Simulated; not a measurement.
# GaGe47: single-point calculation (part 1 of 2)

- system: GaGe47 (defect cell, 48 atoms in the cell)
- method: DFT PBE, scalar-relativistic, plane waves, PAW, spin-polarised

The structure derives from a Materials Project entry. Figures and captions count atoms from 1; the log counts them from 0 in places.

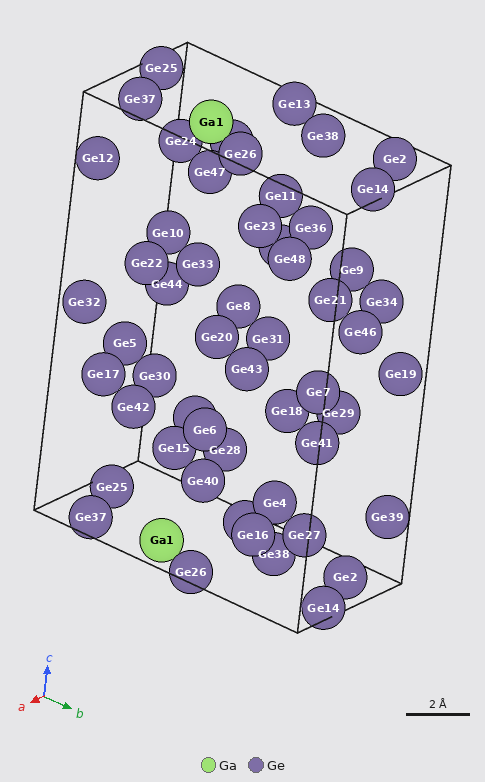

Figure 1. The input geometry (spheres-only view of the cell of the calculation, seen slightly off an axis; atoms are numbered from 1 in the order of the input). An atom can appear more than once, as a periodic image.

Input:
```yaml
crystal:
  lattice:
    - [-5.996379, 3.462011, 6.599378]
    - [5.996379, -3.462011, 6.599378]
    - [5.996379, 10.386033, -6.599378]
  atoms:
    - { symbol: Ga, position: [0.6982490376, 0.3654132042, -0.0001387883], spin: 0.2 }
    - { symbol: Ge, position: [0.1994875898, 0.8656395146, -0.0004942993] }
    - { symbol: Ge, position: [0.0300860733, 0.1970588377, 0.1648670484] }
    - { symbol: Ge, position: [0.5328593385, 0.6977483641, 0.1679570819] }
    - { symbol: Ge, position: [0.3651209022, 0.0318878999, 0.3330889592] }
    - { symbol: Ge, position: [0.8621759192, 0.5318657562, 0.3327139193] }
    - { symbol: Ge, position: [0.6977254382, 0.8652621372, 0.5000504603] }
    - { symbol: Ge, position: [0.1974224804, 0.3647300952, 0.4993795852] }
    - { symbol: Ge, position: [0.0314658503, 0.6985044382, 0.6662031108] }
    - { symbol: Ge, position: [0.5290374108, 0.1986721423, 0.666413201] }
    - { symbol: Ge, position: [0.364394582, 0.5295077645, 0.8315817297] }
    - { symbol: Ge, position: [0.8653113518, 0.0319502076, 0.8346107202] }
    - { symbol: Ge, position: [0.1153953007, 0.4514131728, -0.0001838629] }
    - { symbol: Ge, position: [0.6166349602, 0.9474416604, -0.0001983079] }
    - { symbol: Ge, position: [0.4486868842, 0.2835372599, 0.1672171918] }
    - { symbol: Ge, position: [0.9498029338, 0.7812887992, 0.1649659699] }
    - { symbol: Ge, position: [0.7818166473, 0.1149424017, 0.3327594587] }
    - { symbol: Ge, position: [0.2805063084, 0.6145173049, 0.3327603898] }
    - { symbol: Ge, position: [0.1145681312, 0.9477064492, 0.4992178018] }
    - { symbol: Ge, position: [0.6150401802, 0.4482163711, 0.5001778906] }
    - { symbol: Ge, position: [0.4488435219, 0.7819006995, 0.6667792984] }
    - { symbol: Ge, position: [0.9474585726, 0.2816233456, 0.6667832933] }
    - { symbol: Ge, position: [0.7842291942, 0.6160196619, 0.8344649986] }
    - { symbol: Ge, position: [0.2816252752, 0.1162842079, 0.8322046227] }
    - { symbol: Ge, position: [0.3862620272, 0.0531174387, -0.0002948785] }
    - { symbol: Ge, position: [0.8832014716, 0.5497860702, -0.0002741118], spin: 0.2 }
    - { symbol: Ge, position: [0.7190699068, 0.8840644407, 0.1665267871] }
    - { symbol: Ge, position: [0.2170356868, 0.3847342979, 0.1655418177] }
    - { symbol: Ge, position: [0.0502157902, 0.7179525066, 0.3322066987] }
    - { symbol: Ge, position: [0.5517964661, 0.218532069, 0.332989043] }
    - { symbol: Ge, position: [0.3850650894, 0.551905774, 0.4997744851] }
    - { symbol: Ge, position: [0.8851413874, 0.0520073281, 0.4997744757] }
    - { symbol: Ge, position: [0.7176948243, 0.3854695857, 0.667227809] }
    - { symbol: Ge, position: [0.2184255321, 0.8852399091, 0.6664406567] }
    - { symbol: Ge, position: [0.0515901052, 0.2191154732, 0.8340246125] }
    - { symbol: Ge, position: [0.5520272424, 0.717297027, 0.8330528608] }
    - { symbol: Ge, position: [0.8001308092, 0.1365940267, -0.0003048775], spin: 0.2 }
    - { symbol: Ge, position: [0.3046781063, 0.6353989916, -0.000138341] }
    - { symbol: Ge, position: [0.1366295681, 0.9692540177, 0.1666164971] }
    - { symbol: Ge, position: [0.6353876972, 0.4668786576, 0.1645901362], spin: 0.2 }
    - { symbol: Ge, position: [0.4677133288, 0.8022356623, 0.3332869869] }
    - { symbol: Ge, position: [0.968152053, 0.3025723211, 0.3323436901] }
    - { symbol: Ge, position: [0.8018385509, 0.6357719982, 0.5002413354] }
    - { symbol: Ge, position: [0.3011812079, 0.1349802034, 0.4989155844] }
    - { symbol: Ge, position: [0.1340642299, 0.4687491395, 0.6661090507] }
    - { symbol: Ge, position: [0.635718092, 0.9699687819, 0.66720352] }
    - { symbol: Ge, position: [0.4708297893, 0.3019769971, 0.8346969629], spin: 0.2 }
    - { symbol: Ge, position: [0.9694035323, 0.8020559939, 0.8326576439] }
magnetization:
  spin_polarized: true
basis:
  ecutwfc: 420
  fft_grid_basis: typed
kpoints:
  mp_grid: { grid: [2, 2, 2] }
hamiltonian:
  xc: pbe
  pseudopotentials: { kind: paw }
scf:
  occupations: { method: gaussian, width: 0.05 }
output:
  forces: true
  stress: false
  eigenvalues: true
  bader: true
  write_density: true
  volumetric_format: npy
  populations: true
```

Run on 8 threads of Intel Xeon @ 2.50GHz (Skylake/Cascade Lake), 32 GiB of memory available, shared host.

Launch command:
```bash
dft run input.yaml --threads 8 --pin off --max-ram 16384MiB --backend cpu --events-out ev --progress --plain --runs-dir out
```

What the program printed:
```
Engine: dft, x86_64-unknown-linux-gnu
Pseudopotentials: kind: paw
Pseudopotential: Ga, paw, valence charge 13, recommended cutoff 420 eV (normal), Ga.paw
Pseudopotential: Ge, paw, valence charge 14, recommended cutoff 420 eV (normal), Ge.paw
Functional definition: PBE
  parameter kappa = 0.804
  parameter beta = 0.06672455060314922
  exchange = pbe_x(kappa = kappa, mu = beta*pi^2/3)
  correlation = pbe_c(beta = beta)
Crystal: 48 atoms, lattice volume = 1096.000 Å³
Basis set: ecut = 420 eV, 21365 PW (Γ), exchange–correlation on 128×128×192 points (8 copies of the dense FFT grid, shifted against one another)
Bands: 404, of which v1, the nominal top of the filled ones, is band 336 counted from 1 (335 counted from 0)
Symmetry: 1 space group operations
Space group: P1 (ITA 1), of the structure as read, at distance tolerance 1.0e-4 Å
Magnetic group: BNS 1.1 (UNI 1), of the structure as read, at distance tolerance 1.0e-4 Å
k-points: 8
Non-local potential: Ga, projectors of the file, l = 0: 2, l = 1: 2, l = 2: 3, l = 3: 1
Non-local potential: Ge, projectors of the file, l = 0: 2, l = 1: 2, l = 2: 3, l = 3: 1
PAW form: soft (Blöchl's): semilocal exchange-correlation on the pseudo side does not see the compensation charge
PAW one-centre angular grid: Ga, 590 points (default); XC on 64 Gauss nodes
PAW one-centre angular grid: Ge, 590 points (default); XC on 64 Gauss nodes
Initial density: superposition of atomic densities (chi_scale 0.1, normalization cell)
Starting moments: Σ|m| = 1 μB on 5 of 48 sites
Initial wavefunctions: pseudopotential atomic-orbital guess
Functional: x = pbe(κ = 0.804, μ = 0.2195149727645171), c = pbe(β = 0.06672455060314922)
iter 1 solved again at ethr=1.61e-3 eV; its pass at ethr=3.10e-3 eV (dr2=1.08e1 eV) is discarded
SCF iter   1: F=—  HF=-205646.956415 eV  |F-HF|=—  |Δ(HF+E_count)|=         —  Δρ=1.82e-2 (↑1.78e-2 ↓1.82e-2)  dr2=1.08e1  dr2_m=3.91e-1  M=0.011 μB ∫|m|=0.093 μB  β_m=0.30  ethr=1.61e-3  ⟨swp⟩=1.5  Hψ=29644  notcnv=0
preconditioner: auto → Resta (q_TF=auto, 2.514 Å⁻¹)  ε∞=2.7  [insulator: Δε(μ)=0.086 eV  Ē_g=22.190 eV  σ=0.050 eV  W_gap=0.77  n_scr=300 (ndim 8)  ℏωp=29.1 eV  f_vac=0.007  D(μ)=2.31/eV (n_scr^D=2)  ε∞_Penn≈2.7]
spin=Collinear: Resta preconditioning applied to the charge; magnetization (m = ρ↑ − ρ↓) channel mixes plain (no charge-response kernel on spin).
SCF iter   2: F=—  HF=-205646.492896 eV  |F-HF|=—  |Δ(HF+E_count)|=   4.64e-1  Δρ=1.37e-2 (↑1.33e-2 ↓1.37e-2)  dr2=6.21e0  dr2_m=1.95e-1  M=0.002 μB ∫|m|=0.073 μB  β_m=0.30  ethr=1.61e-3  ⟨swp⟩=1.0  Hψ=6464  notcnv=0
SCF iter   3: F=—  HF=-205645.852474 eV  |F-HF|=—  |Δ(HF+E_count)|=   6.40e-1  Δρ=3.80e-3 (↑3.20e-3 ↓3.80e-3)  dr2=2.14e-1  dr2_m=9.67e-2  M=0.001 μB ∫|m|=0.055 μB  β_m=0.30  ethr=9.26e-4  ⟨swp⟩=2.7  Hψ=8542  notcnv=0  defer=2
SCF iter   4: F=—  HF=-205645.874848 eV  |F-HF|=—  |Δ(HF+E_count)|=   2.24e-2  Δρ=2.50e-3 (↑2.33e-3 ↓2.50e-3)  dr2=4.64e-2  dr2_m=4.81e-2  M=0.001 μB ∫|m|=0.041 μB  β_m=0.30  ethr=3.19e-5  ⟨swp⟩=2.1  Hψ=9263  notcnv=0  defer=91
SCF iter   5: F=—  HF=-205645.913267 eV  |F-HF|=—  |Δ(HF+E_count)|=   3.84e-2  Δρ=1.65e-3 (↑1.65e-3 ↓1.65e-3)  dr2=1.48e-2  dr2_m=2.39e-2  M=0.001 μB ∫|m|=0.031 μB  β_m=0.30  ethr=6.92e-6  ⟨swp⟩=2.0  Hψ=7168  notcnv=0  defer=91
SCF iter   6: F=—  HF=-205645.938701 eV  |F-HF|=—  |Δ(HF+E_count)|=   2.54e-2  Δρ=1.14e-3 (↑1.14e-3 ↓1.06e-3)  dr2=1.47e-3  dr2_m=1.19e-2  M=0.000 μB ∫|m|=0.024 μB  β_m=0.30  ethr=2.21e-6  ⟨swp⟩=2.0  Hψ=7165  notcnv=0  defer=91
SCF iter   7: F=—  HF=-205645.940650 eV  |F-HF|=—  |Δ(HF+E_count)|=   1.95e-3  Δρ=7.84e-4 (↑7.84e-4 ↓7.56e-4)  dr2=3.33e-4  dr2_m=5.89e-3  M=0.000 μB ∫|m|=0.018 μB  β_m=0.30  ethr=2.19e-7  ⟨swp⟩=2.0  Hψ=7270  notcnv=0  defer=91
Mixer restart at iter 7: flushing history
spin-set hold released at iteration 7 (site moments contracting): the magnetisation degrees of freedom join the quasi-Newton model from the next iteration; the mixer history was flushed
SCF iter   8: F=—  HF=-205645.941181 eV  |F-HF|=—  |Δ(HF+E_count)|=   5.31e-4  Δρ=5.54e-4 (↑5.54e-4 ↓5.33e-4)  dr2=1.66e-4  dr2_m=2.94e-3  M=0.000 μB ∫|m|=0.014 μB  β_m=0.65  ethr=4.97e-8  ⟨swp⟩=2.0  Hψ=6741  notcnv=0  defer=91
SCF iter   9: F=—  HF=-205645.941941 eV  |F-HF|=—  |Δ(HF+E_count)|=   7.60e-4  Δρ=1.80e-5 (↑1.80e-5 ↓1.63e-5)  dr2=2.30e-5  dr2_m=4.64e-7  M=0.000 μB ∫|m|=0.002 μB  β_m=0.62  ethr=2.48e-8  ⟨swp⟩=3.0  Hψ=12273  notcnv=0  defer=91
SCF iter  10: F=—  HF=-205645.942395 eV  |F-HF|=—  |Δ(HF+E_count)|=   4.54e-4  Δρ=9.66e-6 (↑9.62e-6 ↓9.66e-6)  dr2=5.64e-6  dr2_m=1.97e-7  M=0.000 μB ∫|m|=0.002 μB  β_m=0.75  ethr=3.42e-9  ⟨swp⟩=2.0  Hψ=10986  notcnv=0  defer=130
SCF iter  11: F=—  HF=-205645.942407 eV  |F-HF|=—  |Δ(HF+E_count)|=   1.29e-5  Δρ=4.96e-6 (↑4.96e-6 ↓4.70e-6)  dr2=1.61e-6  dr2_m=3.03e-8  M=0.000 μB ∫|m|=0.001 μB  β_m=0.88  ethr=8.41e-10  ⟨swp⟩=2.0  Hψ=7230  notcnv=0  defer=130
SCF iter  12: F=—  HF=-205645.942412 eV  |F-HF|=—  |Δ(HF+E_count)|=   4.82e-6  Δρ=2.14e-6 (↑2.14e-6 ↓2.11e-6)  dr2=4.31e-7  dr2_m=3.61e-10  M=0.000 μB ∫|m|=0.000 μB  β_m=0.70  ethr=2.40e-10  ⟨swp⟩=2.0  Hψ=10704  notcnv=0  defer=130
iter 13 met the thresholds in force, and the SCF goes on: an eigenvalue changes by 30.30 meV, over its tolerance of 10.00 meV (output.eigenvalues, Limitations)
SCF iter  13: F=-205645.942412 eV  HF=-205645.942412 eV  |F-HF|=1.45e-8  |Δ(HF+E_count)|=   5.82e-8  Δρ=4.72e-7 (↑4.72e-7 ↓4.22e-7)  dr2=2.82e-8  dr2_m=5.67e-10  M=-0.000 μB ∫|m|=0.000 μB  β_m=0.73  ethr=1.49e-11  ⟨swp⟩=7.5  Hψ=28545  notcnv=0
iter 14 met the thresholds in force, and the SCF goes on: an eigenvalue changes by 30.30 meV, over its tolerance of 10.00 meV (output.eigenvalues, Limitations)
SCF iter  14: F=-205645.942412 eV  HF=-205645.942412 eV  |F-HF|=9.40e-9  |Δ(HF+E_count)|=   6.75e-9  Δρ=2.88e-7 (↑2.63e-7 ↓2.88e-7)  dr2=1.09e-8  dr2_m=2.22e-10  M=-0.000 μB ∫|m|=0.000 μB  β_m=0.69  ethr=4.21e-12  ⟨swp⟩=1.0  Hψ=13960  notcnv=0
SCF iter  15: F=-205645.942412 eV  HF=-205645.942412 eV  |F-HF|=6.98e-10  |Δ(HF+E_count)|=  5.24e-10  Δρ=1.24e-7 (↑9.51e-8 ↓1.24e-7)  dr2=1.26e-9  dr2_m=5.61e-11  M=-0.000 μB ∫|m|=0.000 μB  ethr=1.62e-12  ⟨swp⟩=1.0  Hψ=13439  notcnv=0
SCF 1 converged in 15 iterations: F = -205645.942412 eV  dr2 = 1.26e-9
  greatest PAW one-centre occupation: 0.998 electrons in one spin orbital (limit 2), on the Ge atom at site 22 (counted from 0), in its partial waves of l = 2
```

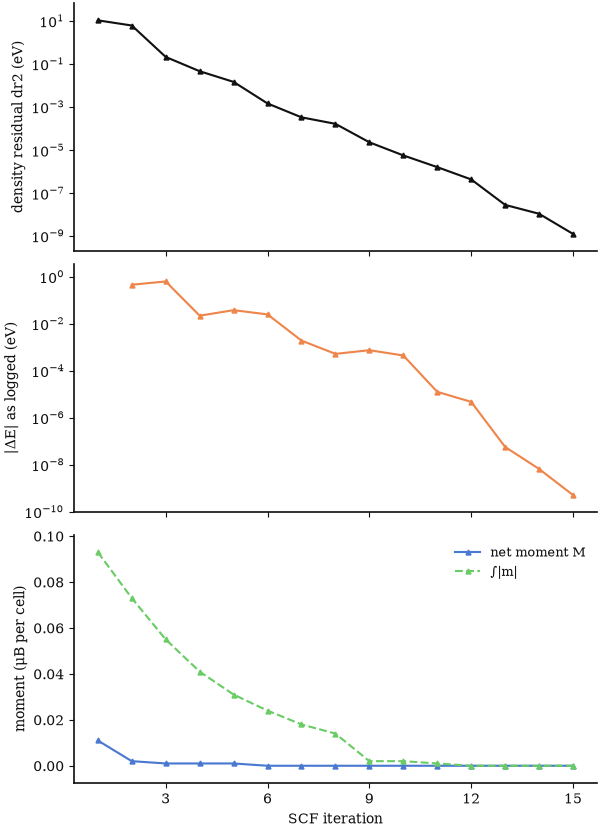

Figure 2. Convergence of the self-consistent field: density residual dr2, size of the energy change and magnetic moment against the SCF iteration. The residual falls at every step. The net moment stays at 0.0 μB per cell, and ∫|m| falls to zero.

```
WARN: the starting moments were not kept: the SCF closed with an absolute magnetisation of 2.7e-5 μB, where they sum to 1 μB in size (5 sites). That is at most 0.1 of that sum. Measured as dr2_m measures the in/out step, that magnetisation stands 8.5e-12 eV from none, at or under the dr2_threshold of 1.0e-7 eV: it is no larger than a step whose dr2_m would equal this threshold. The system may hold no moment; this SCF shows only that its start led to no more than that. To try another start: raise the starting moments (crystal.atoms[].spin, magnetization.per_species, magnetization.initial_magnetization, or on a non-collinear deck that types none of these the spinor_matrix: blocks that start its atoms; where the total moment is fixed, keep their sum and leave initial_magnetization as it is; typed ones take the place of any that the run laid by itself, positive ones on a crystal's lanthanoids without a Hubbard term where scf.initial_density.shell_occupations: [] is typed) or, if the notice of its spin-set hold's release reads "site moments contracting" or "site moments show no strong build", lengthen the hold (scf.mixing.spin_hold: { on: { confirm: 4 } }). Each may lead to a state that holds a moment. A second SCF, from the converged charge density, with the starting moments and any scf.initial_density.shell_occupations laid on it anew, would have followed, and was not run: the deck does not ask for one (magnetization.retry_lost_moments is false, the default). To let it run, set magnetization.retry_lost_moments: true and run the deck again, where that key's refused combinations let it; where memory then withholds it, that run's warning says so.
SCF converged after 15 iterations
an eigenvalue changed by more than its tolerance at an iteration that met the thresholds in force, so the SCF went on 2 times: the last check was not made
the last check of whether an eigenvalue changes by more than its tolerance under the output density was not made (no_room)
Magnetization: -0.0000 μB (335.5000 up, 335.5000 down)
Absolute magnetization: 0.0000 μB (∫|ρ↑−ρ↓|, with the PAW one-centre terms)
Spin contamination: 0.0000 ħ² per cell (⟨S²⟩ above its minimum at these occupations)
Per-site moments (μB) at R_I (Å): [(2.578478903050065e-8, 1.0011271298710465), (1.4714319189295334e-8, 1.0132226855506385), (3.432035512500615e-7, 1.0090889785365955), (3.350317617845259e-7, 1.0105999131219074), (1.0260894952593925e-7, 1.008848295923581), (3.132001110849773e-7, 1.009263214550648), (1.3136628513742952e-8, 1.0122843848392726), (1.345402884276963e-8, 1.0119946907151172), (1.0296586415721597e-7, 1.008736000948415), (3.13805841022306e-7, 1.009117153700872), (3.3673118859071436e-7, 1.0107439951210462), (3.444379990871541e-7, 1.009539916831498), (3.082093938172747e-7, 1.0119052216779796), (3.2654107126941543e-7, 1.0125953143991668), (3.393627735391979e-7, 1.0118622261417662), (3.1026839484377895e-7, 1.0103764957762738), (-9.209506198015277e-9, 1.0133101567554121), (-1.724883120754316e-8, 1.0131773529142687), (-5.4506532947795116e-9, 1.0126676062962505), (-5.019224455416386e-9, 1.0127398208059983), (-8.556877695540285e-9, 1.0134269749222993), (-1.7819334563421143e-8, 1.0130364639978082), (3.1126548468969667e-7, 1.0105329279382527), (3.381826128234758e-7, 1.0122268255592843), (-3.155674212092477e-8, 1.0165397599910413), (-1.2256083318274504e-6, 1.0057633381378597), (3.869031404006313e-9, 1.0125953143991668), (8.79238155821749e-9, 1.0132792201273442), (-2.003375840343347e-8, 1.0126676062962505), (4.278699638073277e-8, 1.0118622261417662), (-2.0417490305525073e-8, 1.0127398208059983), (-2.00287751624882e-8, 1.0127274413231326), (-2.006153517555052e-8, 1.0128676420627032), (4.389331313894047e-8, 1.0122268255592843), (9.397817019355075e-9, 1.0135651243975579), (3.847626560988096e-9, 1.0126380819828518), (-1.2634653206747048e-6, 1.005605188542996), (-8.979027194069064e-10, 1.0133773600447347), (5.049049010890727e-8, 1.008848295923581), (-1.2217520695962299e-6, 1.0011271298710465), (5.574557220261808e-8, 1.0102012123730721), (-1.2914436680260259e-8, 1.0125721459343235), (4.355303890621547e-8, 1.0097935399324531), (4.358794469973502e-8, 1.0096914841144835), (5.642165962062934e-8, 1.0103114865446243), (-1.3001859491142108e-8, 1.0125651973191716), (-1.2248339309609605e-6, 1.00201810596179), (5.0287765333837953e-8, 1.008736000948415)]
Free energy (F): -205645.942412 eV
Harris-Foulkes:  -205645.942412 eV  (|F-HF|=6.98e-10)
Internal energy: -205645.941716 eV  (E = F + TS)
E sigma→0 (E₀):  -205645.942064 eV
Entropy (-TS):   -0.000696 eV (-0.015 meV/atom)
Fermi energy:    8.174491 eV
--- Per-component energies (eV) ---
  E_band       = -7156.538064
  E_kinetic    = 5353.483327
  E_local      = -118638.704281  (includes V_loc(G=0)·N_el)
  E_nonlocal   = 20095.149406
  E_hartree    = 52123.583254
  E_xc         = -3620.472654
  E_vxc        = -3094.281927  (∫ρ·V_xc dr)
  E_paw        = -96922.747824  (= ΣΔE_a)
  E_vpaw       = -15119.367334  (= ΣTr[D̂ρ^β])
  E_aug_tail   = 0.016778  (compensation charges beyond the density's cutoff)
  E_ewald      = -64036.249723
  E_smearing   = -0.000696  (= −TS)
  E_closure    = 0.000000  (closes the sum)
  Σ components = -205645.942412   (vs F -205645.942412, Δ=0.00e0)
--- Forces (eV/Å), atoms counted from 1 ---
  atom   1  Ga    -0.00348246    -0.01489720     0.01103317
  atom   2  Ge     0.00731447     0.01004616    -0.00573226
  atom   3  Ge    -0.00080401     0.00126516    -0.00148169
  atom   4  Ge     0.00493524     0.00411072    -0.00531097
  atom   5  Ge    -0.00213417     0.00157016    -0.00021325
  atom   6  Ge     0.00768080     0.00206819    -0.00518156
  atom   7  Ge    -0.00880191     0.00174220    -0.00695216
  atom   8  Ge     0.00476014     0.00351843    -0.00346927
  atom   9  Ge    -0.00929167    -0.00145553     0.00232978
  atom  10  Ge     0.00248702     0.00200282    -0.00221404
  atom  11  Ge    -0.01278264    -0.00082868    -0.00676916
  atom  12  Ge     0.01141855    -0.00285164    -0.00374490
  atom  13  Ge    -0.00535331     0.00115430     0.00222239
  atom  14  Ge     0.00333904    -0.00421492     0.00356082
  atom  15  Ge     0.00329909    -0.00126320    -0.00112783
  atom  16  Ge     0.00359267    -0.00386882     0.00140862
  atom  17  Ge    -0.00129108    -0.00465320     0.00207491
  atom  18  Ge    -0.00156984     0.00368957    -0.00074211
  atom  19  Ge     0.00553518     0.00751180    -0.00054015
  atom  20  Ge    -0.00246374    -0.00487760     0.00409964
  atom  21  Ge     0.00909757    -0.00080868     0.00292192
  atom  22  Ge    -0.00892131     0.00397903     0.00232614
  atom  23  Ge     0.00162370     0.00357399    -0.00422067
  atom  24  Ge     0.00247401    -0.00308889    -0.02284683
  atom  25  Ge    -0.00319122    -0.00431668     0.00425895
  atom  26  Ge    -0.00208989     0.00092632    -0.00427611
  atom  27  Ge     0.00048819     0.00392199    -0.00080498
  atom  28  Ge    -0.00233563    -0.00017483     0.00289996
  atom  29  Ge    -0.00135554    -0.00164477     0.00338184
  atom  30  Ge     0.00271972     0.00374543    -0.00378469
  atom  31  Ge    -0.00050442    -0.00127498     0.00006098
  atom  32  Ge     0.00287102    -0.00136845    -0.00357392
  atom  33  Ge     0.00238379    -0.00494668     0.00172451
  atom  34  Ge    -0.00208255     0.00219427     0.00300286
  atom  35  Ge    -0.00392291     0.00175897     0.00026809
  atom  36  Ge    -0.00291936    -0.00298860     0.00060977
  atom  37  Ge    -0.00678457    -0.00082790    -0.00887260
  atom  38  Ge    -0.00093533    -0.00602456     0.00674279
  atom  39  Ge    -0.00371686     0.00097871     0.00135681
  atom  40  Ge    -0.00289655     0.00582405     0.00072437
  atom  41  Ge     0.00141752    -0.00139972    -0.00065120
  atom  42  Ge    -0.00151952    -0.00075162     0.00749335
  atom  43  Ge     0.00586638     0.00083324     0.00097654
  atom  44  Ge     0.00137268    -0.00130168     0.00213815
  atom  45  Ge     0.00061088     0.00297666    -0.00208230
  atom  46  Ge     0.00132800    -0.00224937     0.00422502
```

Time and hardware: the run behind this (48 atoms in its input) took 4.9 min on 8 threads of Intel Xeon Platinum 8175M (Skylake/Cascade Lake). The machine was shared with other jobs. The program was a development build.
